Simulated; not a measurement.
## Br_C in SiC (P6_3mc), charge −1

Aim: the structure, spin and electronic states of Br_C in SiC (P6_3mc) with charge −1. The model is a cell of 108 host atoms with 1 C taken out and 1 Br put in.

Method: plane-wave PAW DFT, r2SCAN; relaxation and single points of a defect supercell at fixed charge in a uniform background.

## 1. Set-up

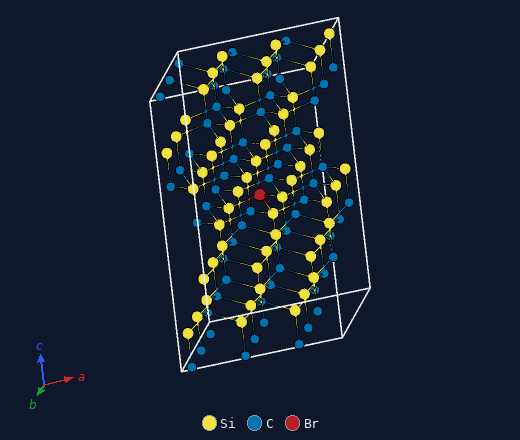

The starting structure, seen from a free direction (silicon yellow, carbon blue, bromine red). Bonds to atoms that aren't drawn are left out. Some periodic images of atoms are drawn too.

The cell holds 108 atoms: 54 Si, 53 C and 1 Br. Cell: a = 9.236 Å, b = 9.236 Å, c = 15.108 Å, α = 90.0°, β = 90.0°, γ = 120.0°. It derives from SiC (space group P6_3mc). Nearest the centre at fractional (0.556, 0.444, 0.542): Br59 at 0.00 Å, Si89 at 1.89 Å, Si53 at 1.89 Å, Si101 at 1.89 Å, Si51 at 1.89 Å, C23 at 3.08 Å, C47 at 3.08 Å, C11 at 3.08 Å. The cell carries charge −1.

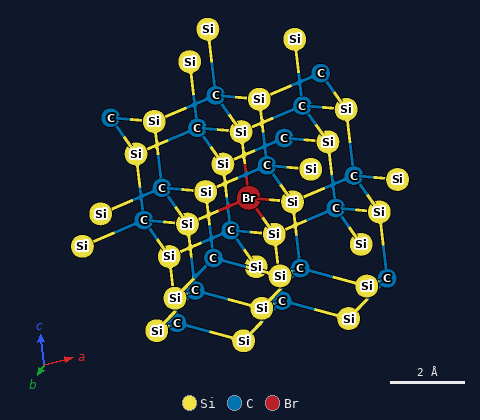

The atoms within 5 Å of the centre.

The host's dielectric constants go in as inputs: (7.09, 7.09, 7.35) for the electrons alone, (10.43, 10.43, 10.95) with the ions, computed on the host (DFPT, PBEsol, on the r2SCAN cell), and a cell off the functional's own equilibrium shifts the ionic part.

The cell's shortest repeat is 9.2 Å.

The run is spin-polarised, with the moment locked to 2 μB.

## 2. Relaxation, r2SCAN

Each atom starts 0.05 Å or so off its site in a random direction: a symmetric start keeps its symmetry, and would miss off-centre moves and Jahn–Teller distortions. Forces are taken at one point at (¼, ¼, ¼). The cell holds 1 electron more than the neutral one, with a uniform background that keeps it neutral on the whole. The moment is locked at 2 μB to get this spin state; other moments, where tried, are runs of their own.

Contents of qm1_M2.relax/input.yaml:

```yaml
crystal:
  lattice:
    - [9.23599493, 0.0, 0.0]
    - [-4.61799746, 7.99860624, 0.0]
    - [0.0, 0.0, 15.1078644]
  atoms:
    - { symbol: Si, position: [0.11111111, 0.22222222, 0.8329854] }
    - { symbol: Si, position: [0.22222222, 0.11111111, 0.3329854] }
    - { symbol: Si, position: [0.22222222, 0.11111111, 0.66650102] }
[... 1 atom line left out ...]
    - { symbol: Si, position: [0.0, 0.0, 0.49972248] }
[... 3 atom lines left out ...]
    - { symbol: C, position: [0.11111111, 0.22222222, 0.70799668] }
[... 1 atom line left out ...]
    - { symbol: C, position: [0.22222222, 0.11111111, 0.54152848] }
[... 2 atom lines left out ...]
    - { symbol: Si, position: [0.22222222, 0.44444444, 0.3329854] }
    - { symbol: Si, position: [0.22222222, 0.44444444, 0.66650102] }
[... 1 atom line left out ...]
    - { symbol: Si, position: [0.0, 0.33333333, 0.49972248] }
[... 5 atom lines left out ...]
    - { symbol: C, position: [0.22222222, 0.44444444, 0.54152848] }
[... 5 atom lines left out ...]
    - { symbol: Si, position: [0.0, 0.66666667, 0.49972248] }
[... 2 atom lines left out ...]
    - { symbol: C, position: [0.0, 0.66666667, 0.37436694] }
[... 4 atom lines left out ...]
    - { symbol: Si, position: [0.44444444, 0.22222222, 0.8329854] }
    - { symbol: Si, position: [0.55555556, 0.11111111, 0.3329854] }
    - { symbol: Si, position: [0.55555556, 0.11111111, 0.66650102] }
[... 1 atom line left out ...]
    - { symbol: Si, position: [0.33333333, 0.0, 0.49972248] }
[... 2 atom lines left out ...]
    - { symbol: C, position: [0.33333333, 0.0, 0.37436694] }
    - { symbol: C, position: [0.44444444, 0.22222222, 0.70799668] }
[... 1 atom line left out ...]
    - { symbol: C, position: [0.55555556, 0.11111111, 0.54152848] }
[... 1 atom line left out ...]
    - { symbol: Si, position: [0.44444444, 0.55555556, 0.8329854] }
    - { symbol: Si, position: [0.55555556, 0.44444444, 0.3329854] }
    - { symbol: Si, position: [0.55555556, 0.44444444, 0.66650102] }
[... 1 atom line left out ...]
    - { symbol: Si, position: [0.33333333, 0.33333333, 0.49972248] }
[... 2 atom lines left out ...]
    - { symbol: C, position: [0.33333333, 0.33333333, 0.37436694] }
    - { symbol: C, position: [0.44444444, 0.55555556, 0.70799668] }
[... 1 atom line left out ...]
    - { symbol: Br, position: [0.55555556, 0.44444444, 0.54152848] }
[... 2 atom lines left out ...]
    - { symbol: Si, position: [0.55555556, 0.77777778, 0.3329854] }
    - { symbol: Si, position: [0.55555556, 0.77777778, 0.66650102] }
[... 1 atom line left out ...]
    - { symbol: Si, position: [0.33333333, 0.66666667, 0.49972248] }
[... 2 atom lines left out ...]
    - { symbol: C, position: [0.33333333, 0.66666667, 0.37436694] }
[... 2 atom lines left out ...]
    - { symbol: C, position: [0.55555556, 0.77777778, 0.54152848] }
[... 5 atom lines left out ...]
    - { symbol: Si, position: [0.66666667, 0.0, 0.49972248] }
[... 3 atom lines left out ...]
    - { symbol: C, position: [0.77777778, 0.22222222, 0.70799668] }
[... 3 atom lines left out ...]
    - { symbol: Si, position: [0.77777778, 0.55555556, 0.8329854] }
    - { symbol: Si, position: [0.88888889, 0.44444444, 0.3329854] }
    - { symbol: Si, position: [0.88888889, 0.44444444, 0.66650102] }
[... 1 atom line left out ...]
    - { symbol: Si, position: [0.66666667, 0.33333333, 0.49972248] }
[... 2 atom lines left out ...]
    - { symbol: C, position: [0.66666667, 0.33333333, 0.37436694] }
    - { symbol: C, position: [0.77777778, 0.55555556, 0.70799668] }
[... 1 atom line left out ...]
    - { symbol: C, position: [0.88888889, 0.44444444, 0.54152848] }
[... 2 atom lines left out ...]
    - { symbol: Si, position: [0.88888889, 0.77777778, 0.3329854] }
    - { symbol: Si, position: [0.88888889, 0.77777778, 0.66650102] }
[... 1 atom line left out ...]
    - { symbol: Si, position: [0.66666667, 0.66666667, 0.49972248] }
[... 2 atom lines left out ...]
    - { symbol: C, position: [0.66666667, 0.66666667, 0.37436694] }
    - { symbol: C, position: [0.77777778, 0.88888889, 0.70799668] }
[... 1 atom line left out ...]
    - { symbol: C, position: [0.88888889, 0.77777778, 0.54152848] }
    - { symbol: C, position: [0.77777778, 0.88888889, 0.04152848] }
  host:
    repeats: [3, 3, 1]
    atoms:
      - { symbol: Si, position: [0.33333333, 0.66666667, 0.8329854] }
      - { symbol: Si, position: [0.66666667, 0.33333333, 0.3329854] }
      # ... 10 more atoms of the perfect host
total_charge: -1
basis:
  ecutwfc: 500
  xc_grid: 2
hamiltonian:
  xc: r2scan
  pseudopotentials: { kind: paw, paw: { folder: soft_1 } }
kpoints:
  mp_grid: { grid: [1, 1, 1], shift: [0.25, 0.25, 0.25] }
magnetization:
  spin_polarized: true
  initial_magnetization: 2
  spin_locking: { lock_magnetization: hard }
scf:
  occupations: { method: fixed }
  max_iter: 60
output:
  forces: true
  charged_corrections:
    epsilon: [7.09, 7.09, 7.35]
    static_epsilon: [10.43, 10.43, 10.95]
    defect_position: [0.555556, 0.444444, 0.541528]
relax:
  f_tol: 0.02
  max_steps: 80
  random_displacement: { amplitude: 0.05, seed: 748 }
checkpoint:
  write: "../qm1_M2.relax.run"
  compress: false
  write_wavefunctions: true
  write_every: 100000
```

On the command line:

```
dft run input.yaml --threads 8 --pin off --max-ram 15073MiB --backend cpu --events-out ev --progress --plain --runs-dir out
```

Numbers of over 12 decimals in the logs are rounded to 6 here.

Output:

```text
[... repeated set-up lines and file paths are left out, and long positions are rounded to six places ...]
Warning: This run holds its total moment fixed (magnetization.spin_locking.lock_magnetization: hard) and mixes its density by anderson or broyden (scf.mixing.algorithm, typed or taken by auto). [...]
Engine: dft, aarch64-unknown-linux-gnu
Pseudopotentials: kind: paw
Pseudopotential: Si, paw, valence charge 4, recommended cutoff 500 eV (meta_gga), soft_1/Si.paw
Pseudopotential: C, paw, valence charge 4, recommended cutoff 500 eV (meta_gga), soft_1/C.paw
Pseudopotential: Br, paw, valence charge 7, recommended cutoff 500 eV (meta_gga), soft_1/Br.paw
Functional definition: r2SCAN
  parameter k0 = 0.174
  parameter k1 = 0.065
  parameter a1 = 4.9479
  exchange = r2scan_x(k0 = k0, k1 = k1, a1 = a1)
  correlation = r2scan_c
Crystal: 108 atoms, lattice volume = 1116.095 Å³
Basis set: ecut = 500 eV, 28399 PW (Γ), exchange–correlation on 144×144×240 points (8 copies of the dense FFT grid, shifted against one another)
Bands: 327, of which v1, the nominal top of the filled ones, is band 218 counted from 1 (217 counted from 0)
Symmetry: 1 space group operations
k-points: 1
Non-local potential: Si, projectors of the file, l = 0: 2, l = 1: 2, l = 2: 1
Non-local potential: C, projectors of the file, l = 0: 2, l = 1: 2, l = 2: 1
Non-local potential: Br, projectors of the file, l = 0: 2, l = 1: 2, l = 2: 2
PAW form: soft (Blöchl's): semilocal exchange-correlation on the pseudo side does not see the compensation charge
PAW frozen core: Si, regenerated for the run's functional (the file was generated under x = pbe(κ = 0.804, μ = 0.219515), c = pbe(β = 0.066725))
PAW frozen core: C, regenerated for the run's functional (the file was generated under x = pbe(κ = 0.804, μ = 0.219515), c = pbe(β = 0.066725))
PAW frozen core: Br, regenerated for the run's functional (the file was generated under x = pbe(κ = 0.804, μ = 0.219515), c = pbe(β = 0.066725))
PAW one-centre angular grid: Si, 302 points (default); XC on 160 Gauss nodes
PAW one-centre angular grid: C, 302 points (default); XC on 219 of its mesh's 2255 points in the sphere
PAW one-centre angular grid: Br, 302 points (default); XC on 160 Gauss nodes
Initial density: superposition of atomic densities (chi_scale 0.1, normalization cell, long waves kept (reshape's long-wave potential 0.42 eV rms))
Starting moments: Σ|m| = 2 μB on 108 of 108 sites
Initial wavefunctions: pseudopotential atomic-orbital guess
Functional: x = r2scan, c = r2scan; τ floored in thin density (d = 2e-4 eV/Å³)
SCF iter   1: F=—  HF=-50724.002576 eV  |F-HF|=—  |Δ(HF+E_count)|=         —  Δρ=7.24e-2 (↑7.14e-2 ↓7.24e-2)  dr2=3.42e2  dr2_τ=7.45e0  dr2_m=1.22e-2  M=2.000 μB ∫|m|=2.000 μB  β_m=1.20  ethr=3.10e-3  ⟨swp⟩=5.0  Hψ=2242  notcnv=0  defer=204
preconditioner: auto → Resta (q_TF=auto, 2.333 Å⁻¹)  ε∞=3.8  [insulator: Δε(μ)=0.031 eV  Ē_g=13.779 eV  n_scr=244 (ndim 8)  ℏωp=23.2 eV  f_vac=0.000  ε∞_Penn≈3.8]
spin=Collinear: Resta preconditioning applied to the charge; magnetization (m = ρ↑ − ρ↓) channel mixes plain (no charge-response kernel on spin).
SCF iter   2: F=—  HF=-50660.321647 eV  |F-HF|=—  |Δ(HF+E_count)|=    6.37e1  Δρ=4.19e-2 (↑4.18e-2 ↓4.19e-2)  dr2=1.02e2  dr2_τ=3.94e-1  dr2_m=2.24e-2  M=2.000 μB ∫|m|=2.059 μB  β_m=1.20  ethr=3.10e-3  ⟨swp⟩=4.0  Hψ=1147  notcnv=0  defer=210  κ⁻¹=1.0e0(r=1)
SCF iter   3: F=—  HF=-50641.559518 eV  |F-HF|=—  |Δ(HF+E_count)|=    1.88e1  Δρ=1.76e-2 (↑1.76e-2 ↓1.74e-2)  dr2=1.20e1  dr2_τ=4.28e-2  dr2_m=1.62e-2  M=2.000 μB ∫|m|=2.378 μB  β_m=1.20  ethr=3.10e-3  ⟨swp⟩=5.5  Hψ=1497  notcnv=0  defer=212  κ⁻¹=8.8e-2(r=2)
SCF iter   4: F=—  HF=-50642.001010 eV  |F-HF|=—  |Δ(HF+E_count)|=   4.41e-1  Δρ=1.11e-2 (↑1.10e-2 ↓1.11e-2)  dr2=3.71e0  dr2_τ=1.63e-2  dr2_m=1.52e-3  M=2.000 μB ∫|m|=2.212 μB  β_m=1.20  ethr=2.74e-3  ⟨swp⟩=4.5  Hψ=1078  notcnv=0  defer=210  κ⁻¹=9.5e-3(r=3)
SCF iter   5: F=—  HF=-50642.540460 eV  |F-HF|=—  |Δ(HF+E_count)|=   5.39e-1  Δρ=4.48e-3 (↑4.48e-3 ↓4.45e-3)  dr2=7.17e-1  dr2_τ=3.64e-3  dr2_m=2.52e-3  M=2.000 μB ∫|m|=2.176 μB  β_m=1.20  ethr=8.50e-4  ⟨swp⟩=5.0  Hψ=811  notcnv=0  defer=214  κ⁻¹=6.8e-4(r=4)
SCF iter   6: F=—  HF=-50642.612043 eV  |F-HF|=—  |Δ(HF+E_count)|=   7.16e-2  Δρ=2.12e-3 (↑2.12e-3 ↓2.06e-3)  dr2=1.55e-1  dr2_τ=1.32e-3  dr2_m=2.75e-3  M=2.000 μB ∫|m|=2.241 μB  β_m=1.20  ethr=1.64e-4  ⟨swp⟩=5.0  Hψ=1120  notcnv=0  defer=214  κ⁻¹=3.6e-4(r=5)
SCF iter   7: F=—  HF=-50642.633386 eV  |F-HF|=—  |Δ(HF+E_count)|=   2.13e-2  Δρ=5.50e-4 (↑5.42e-4 ↓5.50e-4)  dr2=1.30e-2  dr2_τ=7.47e-5  dr2_m=1.64e-4  M=2.000 μB ∫|m|=2.188 μB  β_m=1.20  ethr=3.56e-5  ⟨swp⟩=5.0  Hψ=899  notcnv=0  defer=214  κ⁻¹=5.1e-5(r=6)
SCF iter   8: F=—  HF=-50642.634659 eV  |F-HF|=—  |Δ(HF+E_count)|=   1.27e-3  Δρ=3.80e-4 (↑3.76e-4 ↓3.80e-4)  dr2=4.21e-3  dr2_τ=2.88e-5  dr2_m=1.64e-5  M=2.000 μB ∫|m|=2.185 μB  β_m=1.20  ethr=2.99e-6  ⟨swp⟩=4.0  Hψ=896  notcnv=0  defer=214  κ⁻¹=1.4e-5(r=7)
SCF iter   9: F=—  HF=-50642.635282 eV  |F-HF|=—  |Δ(HF+E_count)|=   6.23e-4  Δρ=1.69e-4 (↑1.66e-4 ↓1.69e-4)  dr2=1.00e-3  dr2_τ=5.04e-6  dr2_m=8.35e-6  M=2.000 μB ∫|m|=2.190 μB  β_m=1.20  ethr=9.65e-7  ⟨swp⟩=3.5  Hψ=1133  notcnv=0  defer=214  κ⁻¹=1.2e-6(r=8)
[...]
relax step  15: F+E_penalty+E_count = -50656.67124504 eV  Δ(F+E_penalty+E_count) = -1.777e-8 eV  max|allowed force component| = 1.965e-2 eV/Å  Δτ_max = 0.0000 Å  (2 SCF iters, accepted)
NSCF: frozen V_eff on 1 k-points
the band table was solved once a step of the walk had ended and its energy, with any forces and stress, was formed, with the checks that follow a solve (3423 applications of the Hamiltonian). They found nothing against the state; [...]
iter 1 solved again at ethr=1.12e-11 eV; its pass at ethr=3.10e-3 eV (dr2=4.90e-8 eV) is discarded
SCF iter   1: F=—  HF=-50656.671245 eV  |F-HF|=—  |Δ(HF+E_count)|=         —  Δρ=1.12e-6 (↑1.12e-6 ↓1.09e-6)  dr2=4.90e-8  dr2_τ=1.89e-10  dr2_m=1.67e-10  M=2.000 μB ∫|m|=2.953 μB  β_m=1.20  ethr=1.12e-11  ⟨swp⟩=1.0  Hψ=1822  notcnv=0
SCF iter   2: F=-50656.671245 eV  HF=-50656.671245 eV  |F-HF|=7.13e-9  |Δ(HF+E_count)|=   6.79e-9  Δρ=8.33e-7 (↑8.33e-7 ↓8.27e-7)  dr2=2.63e-8  dr2_τ=1.09e-10  dr2_m=2.08e-11  M=2.000 μB ∫|m|=2.953 μB  ethr=1.12e-11  ⟨swp⟩=3.0  Hψ=1102  notcnv=0
SCF 16 converged in 2 iterations: F = -50656.671245 eV  dr2 = 2.63e-8
NSCF: frozen V_eff on 1 k-points
the band table was solved once a step of the walk had ended and its energy, with any forces and stress, was formed, with the checks that follow a solve (2127 applications of the Hamiltonian). They found nothing against the state; [...]
SCF converged after 2 iterations
Stability not checked: this state was not tested for a lower state beside it, because the mixer in use, unlike msr1, does not test its closes by its own steps (another_mixer; see scf.mixing.algorithm and scf.lower_state_search)
Magnetization: 2.0000 μB (219.0000 up, 217.0000 down)
Absolute magnetization: 2.9604 μB (∫|ρ↑−ρ↓|, with the PAW one-centre terms)
Spin contamination: 0.3136 ħ² per cell (⟨S²⟩ above its minimum at these occupations)
Per-site moments (μB) at R_I (Å): [(0.000488148, 0.774614), (0.00453361, 0.767797), (0.00207165, 0.773924), [... 105 left out ...]
Free energy (F): -50656.671245 eV
Harris-Foulkes:  -50656.671245 eV  (|F-HF|=7.13e-9)
Internal energy: -50656.671245 eV  (E = F + TS)
E sigma→0 (E₀):  -50656.671245 eV
Fermi energy:    12.334326 (↑ 12.334326, ↓ 11.517217) eV
--- Per-component energies (eV) ---
  E_band       = 1424.465916
  E_kinetic    = 7304.226814
  E_local      = -5119.006402  (includes V_loc(G=0)·N_el)
  E_nonlocal   = 2417.396835
  E_hartree    = 1737.240897
  E_xc         = -5636.633051
  E_vxc        = -6449.276414  (∫ρ·V_xc dr)
  E_paw        = -35711.711660  (= ΣΔE_a)
  E_vpaw       = -503.841828  (= ΣTr[D̂ρ^β])
  E_aug_tail   = 0.000795  (compensation charges beyond the density's cutoff)
  E_vtau       = 300.484660  (kinetic-family band-sum trace: ∫τ·v_τ [+ j·A + Jᵃ·Aᵃ] dr)
  E_ewald      = -15642.586876
  E_core_change = -5.598597  (= ΣΔE_core)
  E_smearing   = -0.000000  (= −TS)
  E_closure    = 0.000000  (closes the sum)
  E_deformation_potential = -18.219463  (in the stress; not in F)
  Σ components = -50656.671245   (vs F -50656.671245, Δ=0.00e0)
--- Forces (eV/Å), atoms counted from 1 ---
  atom   1  Si    -0.00258695     0.00081769    -0.00089659
  atom   2  Si    -0.00113750    -0.00198255    -0.00056592
  [... 8 atoms left out ...]
  atom  11  C     -0.00166991     0.00288837     0.00002021
  [... 11 atoms left out ...]
  atom  23  C     -0.00285896    -0.00470347    -0.00384411
  [... 23 atoms left out ...]
  atom  47  C     -0.00051159     0.00163321    -0.00308323
  [... 3 atoms left out ...]
  atom  51  Si     0.00122705    -0.00219988     0.00962821
  [... 1 atom left out ...]
  atom  53  Si    -0.01533940    -0.00647643    -0.00001881
  [... 5 atoms left out ...]
  atom  59  Br     0.01635994    -0.01798993     0.01647786
  [... 11 atoms left out ...]
  atom  71  C      0.00142326     0.00690450    -0.00559444
  [... 17 atoms left out ...]
  atom  89  Si     0.00260430    -0.00040704     0.00802512
  [... 11 atoms left out ...]
  atom 101  Si     0.00631478     0.01966109     0.00166187
  [... 5 atoms left out ...]
  atom 107  C     -0.00014921    -0.00076083     0.00330253
  [... 1 atom left out ...]
  max |Σ_I F_I| component: 2.45e-2 eV/Å
--- Charged-cell corrections in eV (Makov–Payne, q = -1.000 e, ε = [10.430, 10.430, 10.950]) ---
  F (periodic)     = -50656.671245  (uncorrected; the corrections below are reported, never added to it)
  E_corr1          = +0.166523  (monopole, q²α_M/2ε̄L, of the cell on which ε is isotropic)
  F Makov-Payne    = -50656.504722  (F + E_corr1; no measured alignment; for a localised charge, not one spread in a band: unchecked)
  no potential alignment in this run, which stands beside a crystal: run the host's input off dft write-host-input, and read the two finished runs by dft place-levels (neither reads a slab, a wire or a sheet, whose cell leaves a vacuum)
--- Band table (eV) ---
  k-point 0 ↑: bands = ["-8.6565", "-6.3559", "-6.1129", "-5.9271", [... 319 left out ...] "18.2620", "18.2810", "18.3085", "18.3334"]
  k-point 0 ↓: bands = ["-8.6257", "-6.3131", "-6.0841", "-5.8783", [... 319 left out ...] "18.2949", "18.3129", "18.3417", "18.3649"]
--- Relaxed structure (15 steps of the walk, 13 accepted, 0 SCFs on fresh bases) ---
  F+E_penalty+E_count = -50656.67124504 eV   max|allowed force component| = 1.965e-2 eV/Å
  atoms:
    - { symbol: Si, position: [0.113623, 0.222885, 0.833726] }
    - { symbol: Si, position: [0.219208, 0.109200, 0.329484] }
    [... 8 atoms left out ...]
    - { symbol: C, position: [0.219931, 0.105546, 0.543892] }
    [... 11 atoms left out ...]
    - { symbol: C, position: [0.219080, 0.448506, 0.543455] }
    [... 23 atoms left out ...]
    - { symbol: C, position: [0.549916, 0.106100, 0.544028] }
    [... 3 atoms left out ...]
    - { symbol: Si, position: [0.557041, 0.445491, 0.702780] }
    [... 1 atom left out ...]
    - { symbol: Si, position: [0.260848, 0.298685, 0.486672] }
    [... 5 atoms left out ...]
    - { symbol: Br, position: [0.549790, 0.439451, 0.542506] }
    [... 11 atoms left out ...]
    - { symbol: C, position: [0.555397, 0.781665, 0.541657] }
    [... 17 atoms left out ...]
    - { symbol: Si, position: [0.701379, 0.299162, 0.486766] }
    [... 11 atoms left out ...]
    - { symbol: Si, position: [0.688317, 0.711124, 0.491514] }
    [... 5 atoms left out ...]
    - { symbol: C, position: [0.892820, 0.781961, 0.542079] }
    [... 1 atom left out ...]
```

Run time: 11 min. Hardware: 8 threads of Arm Neoverse V1, shared host; peak memory 5.5 GiB; 87 min of CPU time.

Step by step:

```csv
step,energy less that of the first step (eV),largest force component (eV/Å)
1,0.0000,14.4366
2,-8.4230,6.7949
3,-12.7711,2.7084
4,-13.8487,0.7091
5,-13.7396,0.8676
6,-13.9535,0.4306
7,-13.9881,0.2826
8,-13.9919,0.4169
9,-14.0164,0.1377
10,-14.0253,0.1246
11,-14.0190,0.2701
12,-14.0339,0.0641
13,-14.0345,0.0672
14,-14.0356,0.0197
15,-14.0356,0.0196
```

Relaxation steps 5, 11 were tried and not accepted.

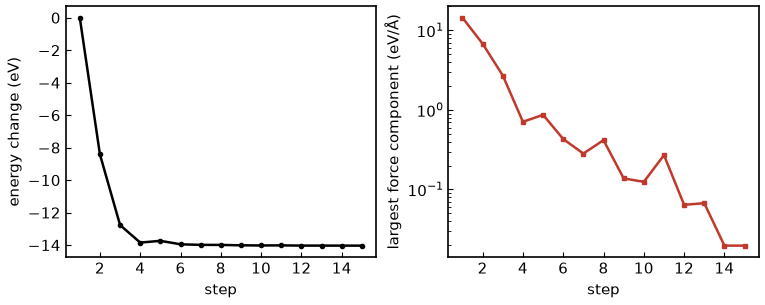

Energy and largest force along the relaxation.

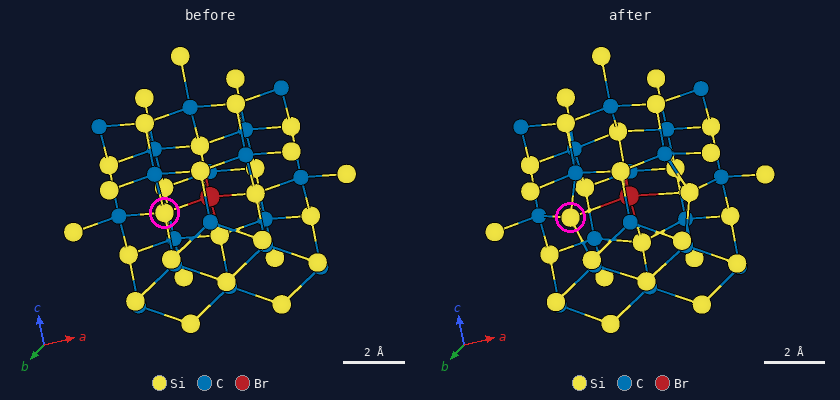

Before and after: the atoms that start within 5 Å of the centre. Si53, which moves most, is ringed if it is among them.

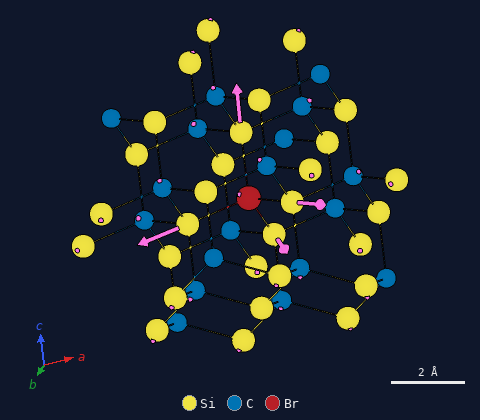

Displacements in the relaxation from the typed sites near the centre, exaggerated, the mean shift taken out; the longest in the cell stands for 0.61 Å.

The atoms that moved most (Å, from the sites as typed, ahead of the random displacement, the mean shift of all atoms taken out):

```csv
atom,dx,dy,dz,length
Si53,-0.509,-0.281,-0.198,0.614
Si89,0.479,-0.277,-0.196,0.587
Si51,0.009,0.005,0.548,0.548
Si101,-0.005,0.352,-0.125,0.373
C56,-0.044,-0.006,-0.062,0.077
C93,0.048,0.031,0.040,0.070
Si14,-0.037,0.014,-0.054,0.067
C47,-0.029,-0.044,0.037,0.064
```

The largest force component ends at 0.0196 eV/Å, within the tolerance of 0.02 eV/Å. The energy fell by 14.04 eV, counted from the randomly displaced start.

Neighbours of Br59 at the end:

```csv
atom,distance (Å)
Si101,2.306
Si51,2.422
Si53,2.461
Si89,2.482
C11,3.066
C47,3.079
C23,3.097
C45,3.106
C57,3.123
C95,3.132
C71,3.135
C56,3.148
C92,3.148
C93,3.162
```

(Part 1 of 2 ends here.)

[Logs are printed without paths, hosts, clocks, repeated set-up lines and the standing remarks that a program may print on its own settings, such as how far it seeks lower states.]

[Hosts, paths, dates, database ids (printed as entryN), source tags and the programs' standing remarks are cut or masked in the printed files.]

[A defect's name tells the site on which it was built; relaxed atoms can leave that site.]

[For some hosts the program warned that the k-mesh of the response run may be too coarse for force constants and the static dielectric constant; such warnings are not shown here.]
